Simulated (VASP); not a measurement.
# GW on CdS (Greenockite)

Wanted: how far GW moves the Kohn-Sham levels of CdS (Greenockite). The cell is of the wurtzite type, one of the forms listed for this formula. The start is a cell from a database of measured crystal structures.

Main program and level: VASP 6.6.1; PBE; plane waves and PAW (Cd_GW, S_GW), in the first sound run; inputs show where later runs differ.

The database entry behind the starting cell differs from later determinations by our own check (about 0.35 % long), so it need not match the best structure at ambient conditions.

## Step 1: The starting structure

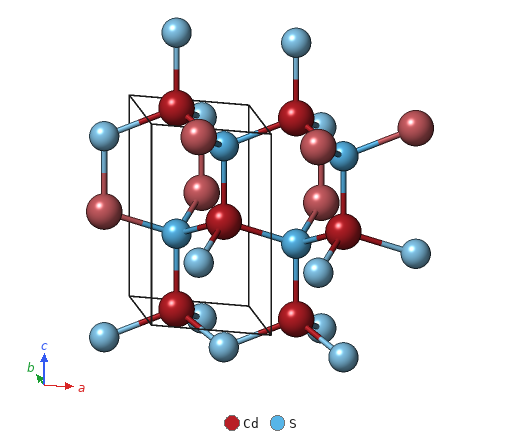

The cell as given, slightly off an axis (cadmium red, sulfur blue). 2×1×1 cells are drawn. Some periodic images of atoms are drawn too.

## Step 2: Ground state, k-mesh 3×3×2

The orbitals come from a self-consistent PBE run with a tight EDIFF and a narrow smearing. KPOINTS_OPT adds the bands along a path, which shows whether the mesh holds the band edges.

File INCAR:

```
SYSTEM = CdS
PREC = Accurate
ENCUT = 300
EDIFF = 1E-08
NELM = 100
ISMEAR = 0
SIGMA = 0.01
LREAL = .FALSE.
ALGO = Normal
GGA = PE
NBANDS = 24
LORBIT = 11
LWAVE = .TRUE.
LCHARG = .FALSE.
KPAR = 2
```

File POSCAR:

```
CdS
1.0
    4.1500000000      0.0000000000      0.0000000000
   -2.0750000000      3.5940054257      0.0000000000
    0.0000000000      0.0000000000      6.7370000000
Cd S
2 2
Direct
    0.3333333333      0.6666666667      0.0000000000
    0.6666666667      0.3333333333      0.5000000000
    0.3333333333      0.6666666667      0.3750000000
    0.6666666667      0.3333333333      0.8750000000
```

File KPOINTS:

```
Automatic mesh
0
Gamma
3 3 2
0 0 0
```

File KPOINTS_OPT:

```
Line mode
12
Line-mode
Reciprocal
  0.00000000   0.00000000   0.00000000 GAMMA
  0.50000000   0.00000000   0.00000000 M

  0.50000000   0.00000000   0.00000000 M
  0.33333333   0.33333333   0.00000000 K

  0.33333333   0.33333333   0.00000000 K
  0.00000000   0.00000000   0.00000000 GAMMA

  0.00000000   0.00000000   0.00000000 GAMMA
  0.00000000   0.00000000   0.50000000 A

  0.00000000   0.00000000   0.50000000 A
  0.50000000   0.00000000   0.50000000 L

  0.50000000   0.00000000   0.50000000 L
  0.33333333   0.33333333   0.50000000 H

  0.33333333   0.33333333   0.50000000 H
  0.00000000   0.00000000   0.50000000 A

  0.50000000   0.00000000   0.50000000 L
  0.50000000   0.00000000   0.00000000 M

  0.33333333   0.33333333   0.00000000 K
  0.33333333   0.33333333   0.50000000 H
```

The projector-augmented-wave data sets are Cd_GW and S_GW (PBE family, release 64).

The run is started by

```console
$ mpirun -np 8 vasp_std
```

Output:

```text
[banner, memory and clock lines left out]
running    8 mpi-ranks, on    1 nodes
 distrk:  each k-point on    4 cores,    2 groups
 distr:  one band on    1 cores,    4 groups

 POSCAR found type information on POSCAR CdS
 POSCAR found :  2 types and       4 ions
|                                                                             |
|           W    W    AA    RRRRR   N    N  II  N    N   GGGG   !!!           |
|           W    W   A  A   R    R  NN   N  II  NN   N  G    G  !!!           |
|           W    W  A    A  R    R  N N  N  II  N N  N  G       !!!           |
|           W WW W  AAAAAA  RRRRR   N  N N  II  N  N N  G  GGG   !            |
|           WW  WW  A    A  R   R   N   NN  II  N   NN  G    G                |
|           W    W  A    A  R    R  N    N  II  N    N   GGGG   !!!           |
|                                                                             |
|     For optimal performance we recommend to set                             |
|       NCORE = 2 up to number-of-cores-per-socket                            |
|     NCORE specifies how many cores store one orbital (NPAR=cpu/NCORE).      |
|     This setting can greatly improve the performance of VASP for DFT.       |
|     The default, NCORE=1 might be grossly inefficient on modern             |
|     multi-core architectures or massively parallel machines. Do your        |
|     Unfortunately you need to use the default for GW and RPA                |
|     calculations (for HF NCORE is supported but not extensively tested      |
|     yet).                                                                   |
|                                                                             |

 LDA part: xc-table for (Slater+PW92), standard interpolation
 POSCAR, INCAR and KPOINTS ok, starting setup
 FFT: planning ... GRIDC
 FFT: planning ... GRID_SOFT
 FFT: planning ... GRID
 WAVECAR not read
 entering main loop
       N       E                     dE             d eps       ncg     rms          rms(c)
DAV:   1     0.184521958895E+03    0.18452E+03   -0.13225E+04   312   0.922E+02
DAV:   2    -0.218779135611E+01   -0.18671E+03   -0.18176E+03   424   0.329E+02
DAV:   3    -0.127959927239E+02   -0.10608E+02   -0.10539E+02   432   0.730E+01
DAV:   4    -0.133351783712E+02   -0.53919E+00   -0.53898E+00   480   0.167E+01
DAV:   5    -0.133529236530E+02   -0.17745E-01   -0.17745E-01   472   0.271E+00    0.101E+01
DAV:   6    -0.122174789877E+02    0.11354E+01   -0.20468E+00   392   0.148E+01    0.807E+00
DAV:   7    -0.121913295828E+02    0.26149E-01   -0.10637E+00   336   0.581E+00    0.273E+00
DAV:   8    -0.121846317177E+02    0.66979E-02   -0.10868E-01   392   0.304E+00    0.584E-01
DAV:   9    -0.121837739030E+02    0.85781E-03   -0.18904E-02   384   0.166E+00    0.830E-02
DAV:  10    -0.121838021049E+02   -0.28202E-04   -0.17027E-03   448   0.461E-01    0.409E-02
DAV:  11    -0.121839528578E+02   -0.15075E-03   -0.35379E-04   392   0.141E-01    0.124E-02
DAV:  12    -0.121839485945E+02    0.42633E-05   -0.53449E-05   440   0.754E-02    0.634E-03
DAV:  13    -0.121839510696E+02   -0.24751E-05   -0.12538E-05   384   0.328E-02    0.148E-03
DAV:  14    -0.121839510408E+02    0.28762E-07   -0.10907E-06   512   0.697E-03    0.706E-04
DAV:  15    -0.121839510294E+02    0.11406E-07   -0.10930E-07   384   0.253E-03    0.431E-04
DAV:  16    -0.121839510282E+02    0.12751E-08   -0.11791E-08   320   0.921E-04
   1 F= -.12183951E+02 E0= -.12183951E+02  d E =-.174941E-17
 Start KPOINTS_OPT (optional k-point list driver)
k-point batch [1-6\108]
       N       E                     dE             ncg
DAV:   1     0.466520099800E+03   -0.47252E+03      312
DAV:   2    -0.649574215829E+03   -0.11161E+04      432
DAV:   3    -0.708243724827E+03   -0.58670E+02      416
DAV:   4    -0.710896599967E+03   -0.26529E+01      504
DAV:   5    -0.710978366776E+03   -0.81767E-01      456
DAV:   6    -0.710983353703E+03   -0.49869E-02      528
DAV:   7    -0.710983483105E+03   -0.12940E-03      472
DAV:   8    -0.710983489395E+03   -0.62897E-05      504
DAV:   9    -0.710983489849E+03   -0.45411E-06      456
DAV:  10    -0.710983489895E+03   -0.46128E-07      336
DAV:  11    -0.710983489898E+03   -0.25445E-08      296
[...]
k-point batch [103-108\108]
       N       E                     dE             ncg
DAV:   1     0.356255643291E+03   -0.50222E+04      296
DAV:   2    -0.710839977410E+03   -0.10671E+04      384
DAV:   3    -0.774731818846E+03   -0.63892E+02      472
DAV:   4    -0.776867708326E+03   -0.21359E+01      408
DAV:   5    -0.776999132591E+03   -0.13142E+00      504
DAV:   6    -0.777006166225E+03   -0.70336E-02      448
DAV:   7    -0.777006515868E+03   -0.34964E-03      480
DAV:   8    -0.777006550537E+03   -0.34669E-04      448
DAV:   9    -0.777006553741E+03   -0.32040E-05      512
DAV:  10    -0.777006554096E+03   -0.35456E-06      272
DAV:  11    -0.777006554133E+03   -0.37177E-07      304
DAV:  12    -0.777006554137E+03   -0.42186E-08      192
 writing wavefunctions
```

The job ended after 9.6 s (8 MPI ranks of Intel Xeon 6975P-C (Granite Rapids), shared host; peak memory 1.1 GiB).

The logs omit lines about the potential files and the build; timing stands in the text.

From OUTCAR (step 2):

```text
ion  position               nearest neighbor table
   1  0.333  0.667  0.000-   3 2.53   4 2.54   4 2.54   4 2.54
   2  0.667  0.333  0.500-   4 2.53   3 2.54   3 2.54   3 2.54
   3  0.333  0.667  0.375-   1 2.53   2 2.54   2 2.54   2 2.54
   4  0.667  0.333  0.875-   2 2.53   1 2.54   1 2.54   1 2.54

  LATTYP: Found a hexagonal cell.
 ALAT       =     4.1500000000
 C/A-ratio  =     1.6233734940

 Subroutine GETGRP returns: Found 12 space group operations
 (whereof  6 operations were pure point group operations)

The static configuration has the point symmetry C_3v.
 The point group associated with its full space group is C_6v.

 Found      6 irreducible k-points:

   k-points           NKPTS =      6   k-points in BZ     NKDIM =      6   number of bands    NBANDS=     24

   dimension x,y,z NGX =    24 NGY =   24 NGZ =   40
   dimension x,y,z NGXF=    48 NGYF=   48 NGZF=   80

   ENCUT  =  300.0 eV  22.05 Ry    4.70 a.u.   5.86  5.86  9.51*2*pi/ulx,y,z

   NELECT =      36.0000    total number of electrons

 k-points in reciprocal lattice and weights: Automatic mesh
   0.00000000  0.00000000  0.00000000       0.056
   0.33333333  0.00000000  0.00000000       0.333
   0.33333333  0.33333333  0.00000000       0.111
   0.00000000  0.00000000  0.50000000       0.056
   0.33333333  0.00000000  0.50000000       0.333
   0.33333333  0.33333333  0.50000000       0.111

 average (electrostatic) potential at core
       1 -68.6805       2 -68.6805       3 -91.1320       4 -91.1320

 E-fermi :   2.6299

 k-point     1 :       0.0000    0.0000    0.0000
  band No.  band energies     occupation
    ...
     14       1.8125      2.00000
     15       1.8125      2.00000
     16       2.5226      2.00000
     17       2.5720      2.00000
     18       2.5720      2.00000
     19       3.7376      0.00000
     20       5.3267      0.00000
     21       9.0078      0.00000
     22       9.0078      0.00000
     23       9.3353      0.00000
    ...

 k-point     2 :       0.3333    0.0000    0.0000
  band No.  band energies     occupation
    ...
     14      -0.3621      2.00000
     15       0.0606      2.00000
     16       0.9624      2.00000
     17       1.7478      2.00000
     18       2.0225      2.00000
     19       5.9644      0.00000
     20       6.5432      0.00000
     21       7.9132      0.00000
     22       8.7523      0.00000
     23       9.5961      0.00000
    ...

 k-point     3 :       0.3333    0.3333    0.0000
  band No.  band energies     occupation
    ...
     14      -1.0828      2.00000
     15      -0.4795      2.00000
     16       0.7317      2.00000
     17       0.7317      2.00000
     18       0.9742      2.00000
     19       7.2035      0.00000
     20       7.6156      0.00000
     21       7.6156      0.00000
     22       9.7121      0.00000
     23       9.9600      0.00000
    ...

  Total        1.3726003      1.3726003      1.2265868      0.0000000      0.0000000      0.0000000
  in kB       21.8857431     21.8857431     19.5575973      0.0000000      0.0000000      0.0000000
  external PRESSURE =      21.1096945 kB  Pullay stress =       0.0000000 kB

  energy-cutoff  :      300.00
  volume of cell :      100.48
      direct lattice vectors                 reciprocal lattice vectors
     4.150000000  0.000000000  0.000000000     0.240963855  0.139120547  0.000000000
    -2.075000000  3.594005426  0.000000000     0.000000000  0.278241094  0.000000000
     0.000000000  0.000000000  6.737000000     0.000000000  0.000000000  0.148434021

 POSITION                                       TOTAL-FORCE (eV/Angst)
 -----------------------------------------------------------------------------------
     -0.00000      2.39600      0.00000         0.000000     -0.000000     -0.018552
      2.07500      1.19800      3.36850        -0.000000      0.000000     -0.018552
     -0.00000      2.39600      2.52637        -0.000000     -0.000000      0.018552
      2.07500      1.19800      5.89487        -0.000000      0.000000      0.018552
 -----------------------------------------------------------------------------------
    total drift:                               -0.000000     -0.000000     -0.000448

  FREE ENERGIE OF THE ION-ELECTRON SYSTEM (eV)
  ---------------------------------------------------
  free  energy   TOTEN  =       -12.1839510282 eV

  energy  without entropy=      -12.1839510282  energy(sigma->0) =      -12.18395103

 total charge
# of ion       s       p       d       f       tot
--------------------------------------------------
    1        0.484   0.416   9.705   0.024  10.628
    2        0.484   0.416   9.705   0.024  10.628
    3        1.309   2.385   0.023   0.000   3.717
    4        1.309   2.385   0.023   0.000   3.717
--------------------------------------------------
tot          3.585   5.601  19.456   0.047  28.690

[... 3 further parts left out ...]
```

Numbers from this step:

```yaml
free_energy_toten: -12.18 eV
fermi_energy: 2.630 eV
pressure: 2.111 GPa
least_gap_on_mesh_and_path: 1.166 eV
least_direct_gap_on_mesh_and_path: 1.166 eV
```

The highest empty bands on the path are converged less tightly, to about 0.1 eV. Electronic bands along the path, in eV, zero at the valence-band top; v1 is the highest filled band, c1 the lowest empty one:

```csv
point,v4,v3,v2,v1,c1,c2,c3,c4
Γ,-0.76,-0.05,0.00,0.00,1.17,2.75,6.44,6.44
M,-2.63,-1.85,-1.29,-0.73,3.68,3.86,5.09,6.35
K,-3.05,-1.84,-1.84,-1.60,4.63,5.04,5.04,7.14
Γ,-0.76,-0.05,0.00,0.00,1.17,2.75,6.44,6.44
A,-0.39,-0.39,-0.39,-0.39,2.81,2.81,6.15,6.15
L,-1.32,-1.32,-1.32,-1.32,3.45,3.45,5.36,5.36
H,-2.39,-2.39,-1.11,-1.11,4.36,4.36,6.08,6.08
A,-0.39,-0.39,-0.39,-0.39,2.81,2.81,6.15,6.15
jump to L,-1.32,-1.32,-1.32,-1.32,3.45,3.45,5.36,5.36
M,-2.63,-1.85,-1.29,-0.73,3.68,3.86,5.09,6.35
jump to K,-3.05,-1.84,-1.84,-1.60,4.63,5.04,5.04,7.14
H,-2.39,-2.39,-1.11,-1.11,4.36,4.36,6.08,6.08
```

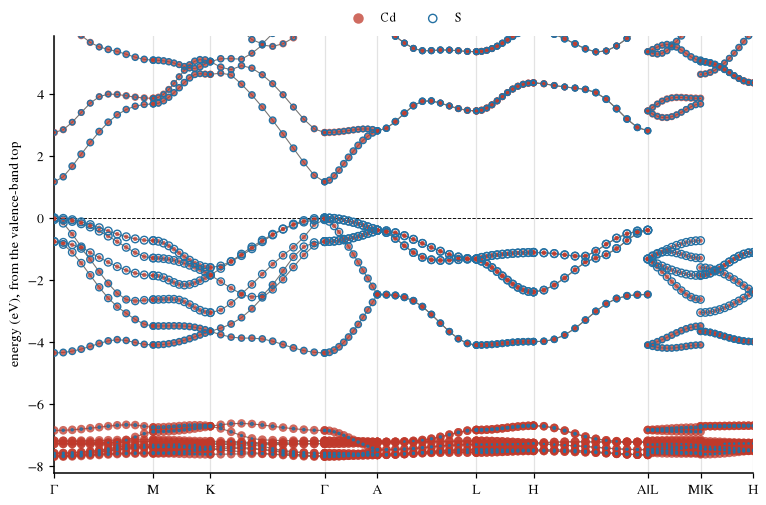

Electronic bands along the path; dots are coloured as in the legend, and their area grows with the weight.

The cell has a gap of 1.17 eV on mesh and path and a pressure of +2.1 GPa, which holds the misfit of the given cell and coordinates with this functional, and any error of cutoff, mesh and data sets. Spin-orbit coupling is left out, which can shift or reorder these edges.

## Step 3: Empty bands, k-mesh 3×3×2

ALGO = Exact makes the empty bands from the converged ground state in one step. LOPTICS writes the k-derivatives of the orbitals (WAVEDER), which give the long-wavelength limit of the screening.

File INCAR:

```
SYSTEM = CdS
PREC = Accurate
ENCUT = 300
ISMEAR = 0
SIGMA = 0.01
LREAL = .FALSE.
GGA = PE
NBANDS = 232
ALGO = Exact
NELM = 1
LWAVE = .TRUE.
LCHARG = .FALSE.
LOPTICS = .TRUE.
NEDOS = 1000
CSHIFT = 0.1
```

POSCAR is that of step 2.

KPOINTS is that of step 2.

The run is started by

```console
$ mpirun -np 8 vasp_std
```

Output:

```text
[banner, memory and clock lines left out]
running    8 mpi-ranks, on    1 nodes
 distrk:  each k-point on    8 cores,    1 groups
 distr:  one band on    1 cores,    8 groups

 POSCAR found type information on POSCAR CdS
 POSCAR found :  2 types and       4 ions
 [... a notice as in an earlier step ...]

 LDA part: xc-table for (Slater+PW92), standard interpolation
 found WAVECAR, reading the header
  number of bands has changed, file:    24 present:   232
  trying to continue reading WAVECAR, but it might fail
 POSCAR, INCAR and KPOINTS ok, starting setup
 FFT: planning ... GRIDC
 FFT: planning ... GRID_SOFT
 FFT: planning ... GRID
 reading WAVECAR
 random initialization beyond band           24
 the WAVECAR file was read successfully
 initial charge from wavefunction
 entering main loop
       N       E                     dE             d eps       ncg     rms          rms(c)
DIA:   1    -0.121839510064E+02   -0.12184E+02    0.00000E+00     0   0.000E+00
   1 F= -.12183951E+02 E0= -.12183951E+02  d E =-.453250E-30
 writing wavefunctions
 optical routines
 imaginary and real dielectric function
 recalculating local potential from charge density
 direction            1
 direction            2
 direction            3
```

Wall time 5.4 s (8 MPI ranks); peak memory 1.2 GiB.

From OUTCAR (step 3):

```text
 Found      6 irreducible k-points:

   k-points           NKPTS =      6   k-points in BZ     NKDIM =      6   number of bands    NBANDS=    232

   NELECT =      36.0000    total number of electrons

 E-fermi :   2.6511

 k-point     2 :       0.3333    0.0000    0.0000
  band No.  band energies     occupation
    ...
     14      -0.3621      2.00000
     15       0.0606      2.00000
     16       0.9625      2.00000
     17       1.7478      2.00000
     18       2.0225      2.00000
     19       5.9644      0.00000
     20       6.5432      0.00000
     21       7.9132      0.00000
     22       8.7523      0.00000
     23       9.5961      0.00000
    ...

 k-point     4 :       0.0000    0.0000    0.5000
  band No.  band energies     occupation
    ...
     14       0.1063      2.00000
     15       2.1784      2.00000
     16       2.1784      2.00000
     17       2.1784      2.00000
     18       2.1784      2.00000
     19       5.3835      0.00000
     20       5.3835      0.00000
     21       8.7224      0.00000
     22       8.7224      0.00000
     23       9.3567      0.00000
    ...

  Total        1.3739722      1.3739722      1.2281563      0.0000000      0.0000000      0.0000000
  in kB       21.9076180     21.9076180     19.5826219      0.0000000      0.0000000      0.0000000
  external PRESSURE =      21.1326193 kB  Pullay stress =       0.0000000 kB

 POSITION                                       TOTAL-FORCE (eV/Angst)
 -----------------------------------------------------------------------------------
     -0.00000      2.39600      0.00000         0.000000     -0.000000     -0.018508
      2.07500      1.19800      3.36850        -0.000000      0.000000     -0.018508
     -0.00000      2.39600      2.52637        -0.000000     -0.000000      0.018508
      2.07500      1.19800      5.89487         0.000000      0.000000      0.018508
 -----------------------------------------------------------------------------------
    total drift:                               -0.000000     -0.000000     -0.000239

  FREE ENERGIE OF THE ION-ELECTRON SYSTEM (eV)
  ---------------------------------------------------
  free  energy   TOTEN  =       -12.1839510064 eV

  energy  without entropy=      -12.1839510064  energy(sigma->0) =      -12.18395101

 plasma frequency squared (from intraband transitions) (eV^2)
  --------------------------------------------------------------------------------------
       0.000       0.000       0.000
       0.000       0.000      -0.000
       0.000      -0.000       0.000

[... 12 parts as in an earlier step ...]

[... 1 further part left out ...]
```

WAVECAR now holds 232 bands for 36 electrons. Its independent-particle dielectric tensor has xx, yy, zz = 14.3, 14.3, 12.7 on this mesh, which isn't tested for convergence in mesh or bands and lacks local fields.

[end of part 1 of 3]

[Lines on the potential files, build, host, timing and source positions are cut from VASP's logs without a mark.]

[Logs are printed without paths, hosts, clocks, repeated set-up lines and the standing remarks that a program may print on its own settings, such as how far it seeks lower states.]

[Hosts, paths, dates, database ids (printed as entryN), source tags and the programs' standing remarks are cut or masked in the printed files.]

[Pressures printed for these runs are not shown converged in the cutoff: they can be off by several GPa and have the wrong sign.]

[In band tables of VASP the shares of atoms and orbitals are scaled to a sum of 1 inside the atoms' spheres.]
